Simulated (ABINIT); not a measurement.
# WO3 (Pm-3m): G0W0 with ABINIT, start to end, part 3 of 3

Aim: the G0W0 gap of WO3 (Pm-3m) on PBEsol, step by step.

ABINIT 10.8.3; PBEsol and many-body steps on it, plane waves. Known limits of the many-body steps: not at the basis limit; no spin-orbit coupling; coarse k mesh.

So far. Step 4 (Empty states on the mesh, 4×4×4 mesh, 213 bands): On this mesh the gap is 0.585 eV. Step 5 (Screening, 4×4×4 mesh, 205 bands, screening to 179.6 eV): Local fields lower ε∞ by 4 %. On a Γ-centred mesh this coarse the value itself is usually too large, while a short band sum pulls it down.

## (6) Self-energy, 4×4×4 mesh, 205 bands, screening to 179.6 eV

The self-energy is evaluated for the states that the input lists, and the levels follow from it, in one-shot runs by the linearised quasiparticle equation.

This step: G0W0 on PBEsol, plane waves, norm-conserving pseudopotentials.

Input file run.abi:

```
acell 3*1.0 Angstrom
rprim 
  3.806204750000 0.000000000000 0.000000000000
  0.000000000000 3.806204750000 0.000000000000
  0.000000000000 0.000000000000 3.806204750000
ntypat 2
znucl 74 8
natom 4
typat 1 2 2 2
xred 
  0.000000000000 0.000000000000 0.000000000000
  0.000000000000 0.000000000000 0.500000000000
  0.000000000000 0.500000000000 0.000000000000
  0.500000000000 0.000000000000 0.000000000000
pp_dirpath "pseudos"
pseudos "W.upf, O.upf"
ecut 36
ngkpt 4 4 4
nshiftk 1
shiftk 0 0 0
kptopt 1
chksymbreak 0
istwfk *1
occopt 1
irdwfk 1
optdriver 4
nband 205
gwcalctyp 0
ecutsigx 36
symsigma 1
nkptgw 10
kptgw 
  0.0000000000 0.0000000000 0.0000000000
  0.2500000000 0.0000000000 0.0000000000
  0.5000000000 0.0000000000 0.0000000000
  0.2500000000 0.2500000000 0.0000000000
  0.5000000000 0.2500000000 0.0000000000
  0.5000000000 0.5000000000 0.0000000000
  0.2500000000 0.2500000000 0.2500000000
  0.5000000000 0.2500000000 0.2500000000
  0.5000000000 0.5000000000 0.2500000000
  0.5000000000 0.5000000000 0.5000000000
bdgw 
  8 25
  8 25
  8 25
  8 25
  8 25
  8 25
  8 25
  8 25
  8 25
  8 25
ecuteps 6.6
irdscr 1
ppmodel 1
indata_prefix "in"
outdata_prefix "out"
tmpdata_prefix "tmp"
```

Started as:

```bash
OMP_NUM_THREADS=1 mpirun -n 4 abinit run.abi > log
```

Numbers of over 12 decimals in the logs are rounded to 6 here.

Output:

```text
.Version 10.8.3 of ABINIT. v10.8.2 released Aug 2026.

 Symmetries : space group Pm -3 m (#221); Bravais cP (primitive cubic)
[... echo of the input left out ...]
== DATASET  1 ==================================================================
-   mpi_nproc: 4, omp_nthreads: 1 (-1 if OMP is not activated)

--- !DatasetInfo
iteration_state: {dtset: 1, }
dimensions: {natom: 4, nkpt: 10, mband: 205, nsppol: 1, nspinor: 1, nspden: 1, mpw: 3887, }
cutoff_energies: {ecut:  36.0, pawecutdg:  -1.0, }
electrons: {nelect:   3.20000000E+01, charge:   0.00000000E+00, occopt:   1.00000000E+00, tsmear:   1.00000000E-02, }

 SIGMA: Calculation of the GW corrections

 Based on a program developped by R.W. Godby, V. Olevano, G. Onida, and L. Reining.
 Incorporated in ABINIT by V. Olevano, G.-M. Rignanese, and M. Torrent.
.Using double precision arithmetic ; gwpc =  8

[... cell and pseudopotentials left out ...]
--------------------------------------------------------------------------------

 ==== K-mesh for the wavefunctions ====
 Number of points in the irreducible wedge :    10
[... list of points left out ...]
 Together with 48 symmetry operations and time-reversal symmetry
 yields    64 points in the full Brillouin Zone.

 ==== Q-mesh for screening function ====
 Number of points in the irreducible wedge :    10
[... list of points left out ...]
 Together with 48 symmetry operations and time-reversal symmetry
 yields    64 points in the full Brillouin Zone.

 vcoul_init : cutoff-mode = AUXILIARY_FUNCTION
 q-points for optical limit:   1
     1)      0.000010    0.000020    0.000030
 setmesh: FFT mesh size selected  =    40x   40x   40
          total number of points  =        64000

 Number of electrons calculated from density =   32.0000; Expected =   32.0000
 average of density, n =  0.085996
 r_s =    1.4054
 omega_plasma =   28.2875 [eV]

 === KS Band Gaps ===
  >>>> For spin  1
   Minimum direct gap =   1.6371 [eV], located at k-point      :   0.0000  0.0000  0.0000
   Fundamental gap    =   0.5854 [eV], Top of valence bands at :   0.5000  0.5000  0.5000
                                       Bottom of conduction at :   0.0000  0.0000  0.0000
 SIGMA fundamental parameters:
 PLASMON POLE MODEL  1
 number of plane-waves for SigmaX                 3887
 number of plane-waves for SigmaC and W            305
 number of plane-waves for wavefunctions          3887
 number of bands                                   205
 number of independent spin polarizations            1
 number of spinorial components                      1
 number of k-points in IBZ                          10
 number of q-points in IBZ                          10
 number of symmetry operations                      48
 number of k-points in BZ                           64
 number of q-points in BZ                           64
 number of frequencies for dSigma/dE                 9
 frequency step for dSigma/dE [eV]                0.25
 number of omega for Sigma on real axis              0
 max omega for Sigma on real axis  [eV]           0.00
 zcut for avoiding poles [eV]                     0.10

 EPSILON^-1 parameters (SCR file):
 dimension of the eps^-1 matrix on file            305
 dimension of the eps^-1 matrix used               305
 number of plane-waves for wavefunctions          3887
 number of bands                                   205
 number of q-points in IBZ                          10
 number of frequencies                               2
 number of real frequencies                          1
 number of imag frequencies                          1

 matrix elements of self-energy operator (all in [eV])

 Perturbative Calculation

--- !SelfEnergy_ee
iteration_state: {dtset: 1, }
kpoint     : [   0.000,    0.000,    0.000, ]
spin       : 1
KS_gap     :    1.637
QP_gap     :    2.474
Delta_QP_KS:    0.837
data: !SigmaeeData |
     Band     E0 <VxcDFT>   SigX SigC(E0)      Z dSigC/dE  Sig(E)    E-E0       E
        8   0.601 -18.740 -24.495   5.185   0.747  -0.339 -19.166  -0.426   0.175
        9   0.601 -18.740 -24.495   5.185   0.747  -0.339 -19.166  -0.426   0.175
       10   0.601 -18.740 -24.495   5.185   0.747  -0.339 -19.166  -0.426   0.175
       11   2.546 -19.289 -24.361   4.832   0.741  -0.349 -19.466  -0.178   2.368
       12   2.546 -19.289 -24.361   4.832   0.741  -0.349 -19.466  -0.178   2.368
       13   2.546 -19.289 -24.361   4.832   0.741  -0.349 -19.466  -0.178   2.368
       14   2.670 -20.316 -25.258   4.696   0.753  -0.327 -20.501  -0.185   2.485
       15   2.670 -20.316 -25.258   4.696   0.753  -0.327 -20.501  -0.185   2.485
       16   2.670 -20.316 -25.258   4.696   0.753  -0.327 -20.501  -0.185   2.485
       17   4.307 -16.432 -11.412  -4.207   0.802  -0.247 -15.780   0.652   4.959
[...]
--- !SelfEnergy_ee
iteration_state: {dtset: 1, }
kpoint     : [   0.250,    0.000,    0.000, ]
spin       : 1
KS_gap     :    1.698
QP_gap     :    2.536
Delta_QP_KS:    0.838
data: !SigmaeeData |
     Band     E0 <VxcDFT>   SigX SigC(E0)      Z dSigC/dE  Sig(E)    E-E0       E
[...]
--- !SelfEnergy_ee
iteration_state: {dtset: 1, }
kpoint     : [   0.500,    0.000,    0.000, ]
spin       : 1
KS_gap     :    1.716
QP_gap     :    2.557
Delta_QP_KS:    0.841
data: !SigmaeeData |
     Band     E0 <VxcDFT>   SigX SigC(E0)      Z dSigC/dE  Sig(E)    E-E0       E
[...]
--- !SelfEnergy_ee
iteration_state: {dtset: 1, }
kpoint     : [   0.250,    0.250,    0.000, ]
spin       : 1
KS_gap     :    3.280
QP_gap     :    4.175
Delta_QP_KS:    0.895
data: !SigmaeeData |
     Band     E0 <VxcDFT>   SigX SigC(E0)      Z dSigC/dE  Sig(E)    E-E0       E
[...]
--- !SelfEnergy_ee
iteration_state: {dtset: 1, }
kpoint     : [   0.500,    0.250,    0.000, ]
spin       : 1
KS_gap     :    3.208
QP_gap     :    4.113
Delta_QP_KS:    0.904
data: !SigmaeeData |
     Band     E0 <VxcDFT>   SigX SigC(E0)      Z dSigC/dE  Sig(E)    E-E0       E
[...]
--- !SelfEnergy_ee
iteration_state: {dtset: 1, }
kpoint     : [   0.500,    0.500,    0.000, ]
spin       : 1
KS_gap     :    4.131
QP_gap     :    5.119
Delta_QP_KS:    0.987
data: !SigmaeeData |
     Band     E0 <VxcDFT>   SigX SigC(E0)      Z dSigC/dE  Sig(E)    E-E0       E
[...]
--- !SelfEnergy_ee
iteration_state: {dtset: 1, }
kpoint     : [   0.250,    0.250,    0.250, ]
spin       : 1
KS_gap     :    3.919
QP_gap     :    4.809
Delta_QP_KS:    0.890
data: !SigmaeeData |
     Band     E0 <VxcDFT>   SigX SigC(E0)      Z dSigC/dE  Sig(E)    E-E0       E
[...]
--- !SelfEnergy_ee
iteration_state: {dtset: 1, }
kpoint     : [   0.500,    0.250,    0.250, ]
spin       : 1
KS_gap     :    3.964
QP_gap     :    4.895
Delta_QP_KS:    0.930
data: !SigmaeeData |
     Band     E0 <VxcDFT>   SigX SigC(E0)      Z dSigC/dE  Sig(E)    E-E0       E
[...]
--- !SelfEnergy_ee
iteration_state: {dtset: 1, }
kpoint     : [   0.500,    0.500,    0.250, ]
spin       : 1
KS_gap     :    4.660
QP_gap     :    5.644
Delta_QP_KS:    0.983
data: !SigmaeeData |
     Band     E0 <VxcDFT>   SigX SigC(E0)      Z dSigC/dE  Sig(E)    E-E0       E
[...]
--- !SelfEnergy_ee
iteration_state: {dtset: 1, }
kpoint     : [   0.500,    0.500,    0.500, ]
spin       : 1
KS_gap     :    5.511
QP_gap     :    6.522
Delta_QP_KS:    1.012
data: !SigmaeeData |
     Band     E0 <VxcDFT>   SigX SigC(E0)      Z dSigC/dE  Sig(E)    E-E0       E
[...]
21  16.273 -22.167 -13.919  -6.634   0.698  -0.432 -21.040   1.127  17.401
       22  16.273 -22.167 -13.919  -6.634   0.698  -0.432 -21.040   1.127  17.401
       23  17.461 -11.316  -5.390  -5.502   0.805  -0.242 -10.974   0.342  17.804
       24  17.461 -11.316  -5.390  -5.502   0.805  -0.242 -10.974   0.342  17.804
       25  17.461 -11.316  -5.390  -5.502   0.805  -0.242 -10.974   0.342  17.804

 New Fermi energy :        1.579501E-01 Ha ,    4.298040E+00 eV

 === QP Band Gaps ===
  >>>> For spin  1
   Minimum direct gap =   2.4740 [eV], located at k-point      :   0.0000  0.0000  0.0000
   Fundamental gap    =   1.3225 [eV], Top of valence bands at :   0.5000  0.5000  0.5000
                                       Bottom of conduction at :   0.0000  0.0000  0.0000

== END DATASET(S) ==============================================================
================================================================================

 -outvars: echo values of variables after computation  --------
           etotal      0.0000000000E+00
            nband         205
             nkpt          10
          spgroup         221
 [... the other variables as echoed above ...]

 Calculation completed.
```

Run time: 15 min. Hardware: 4 MPI ranks of Arm Neoverse V1, shared host; peak memory 1.7 GiB; 61 min of CPU time.

Numbers from this step:

```
G0W0 gap on the mesh                         : 1.322 eV
starting gap on the mesh                     : 0.5854 eV
k of the valence top                         : 0.5, 0.5, 0.5
k of the conduction bottom                   : 0, 0, 0
Z at the valence top                         : 0.743
Z at the conduction bottom                   : 0.802
least direct G0W0 gap on the computed points : 2.474 eV
```

The gap on the mesh goes from 0.59 eV to 1.32 eV, a correction of +0.74 eV.

Limits: finite bands, cutoff and mesh; no spin-orbit coupling; coarse k mesh. v1 is the top filled band, c1 the lowest empty one. Levels before and after the correction, in eV, zero at the valence-band top of each column:

```
           conduction bottom  valence top
Kohn-Sham               0.59         0.00
     G0W0               1.32         0.00
```

```csv
,level,energy (eV)
Kohn-Sham,Γ v3-v1,-1.052
Kohn-Sham,Γ c1-c3,0.585
Kohn-Sham,(0.5 0.5 0.5) v3-v1,0.000
Kohn-Sham,(0.5 0.5 0.5) c1-c3,5.511
G0W0,Γ v3-v1,-1.152
G0W0,Γ c1-c3,1.322
G0W0,(0.5 0.5 0.5) v3-v1,0.000
G0W0,(0.5 0.5 0.5) c1-c3,6.522
```

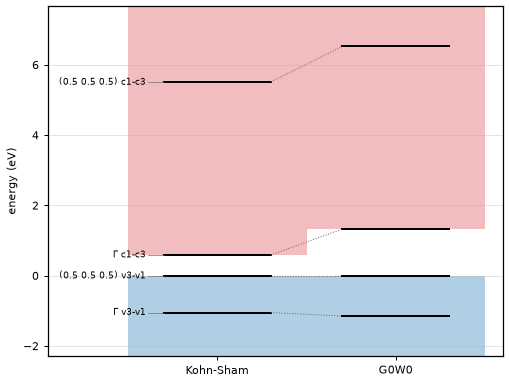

Levels before and after the correction. Shaded: valence and conduction bands.

## (7) Where the time went

Times are wall times on 4 MPI ranks of Arm Neoverse V1, shared host, good to a factor of about two.

```csv
step,time,share,memory (GiB)
ground state,21 s,2 %,0.3
bands along the symmetry lines,25 s,2 %,0.32
empty states on the mesh,2.2 min,11 %,3.4
screening,2.2 min,11 %,1.4
self-energy,15 min,74 %,1.7
```

## (8) Summary of results

```
PBEsol gap           : 0.59 eV, indirect
G0W0 gap on the mesh : 1.32 eV
GW settings          : 4×4×4 mesh, 205 bands, screening to 179.6 eV, Godby-Needs plasmon pole
known limits         : not at the basis limit; no spin-orbit coupling; coarse k mesh
```

In words: G0W0 moves the gap on the mesh from 0.59 eV to 1.32 eV (+0.74 eV), with Z of 0.74 and 0.80 at the edges. Local fields lower the RPA ε∞ on this mesh from 16.43 to 15.72; a Γ-centred mesh this coarse tends to raise both, most where the direct gap is narrow, while a short band sum lowers them. The dearest step here is «self-energy». Bands and cutoff are finite, so the gap is not at the basis limit. The miss can reach some tenths of an eV and take either sign; the mesh is an error of its own. The 4×4×4 mesh is coarse for this cell, which bears on the long-range parts of exchange and screening. The many-body steps are scalar-relativistic: spin-orbit coupling is not in them.

[Paths, hosts, dates, memory and timing lines, banners, echoed tables and standing remarks are left out of the program output.]

[Logs are printed without paths, hosts, clocks, repeated set-up lines and the standing remarks that a program may print on its own settings, such as how far it seeks lower states.]

[Runs of the session that timed out or met a known fault of the program may be left out.]

[Hosts, paths, dates, database ids (printed as entryN), source tags and the programs' standing remarks are cut or masked in the printed files.]

[G0W0 gaps are taken among the corrected bands and points alone; a level outside them can change the order at an edge.]

[Where the unnamed code stands beside ABINIT at settings called matched, ABINIT's density can come from a denser mesh and the files from another edition; pairs whose starting gaps differed by over 0.03 eV were left out, so agreement reads better than it is.]
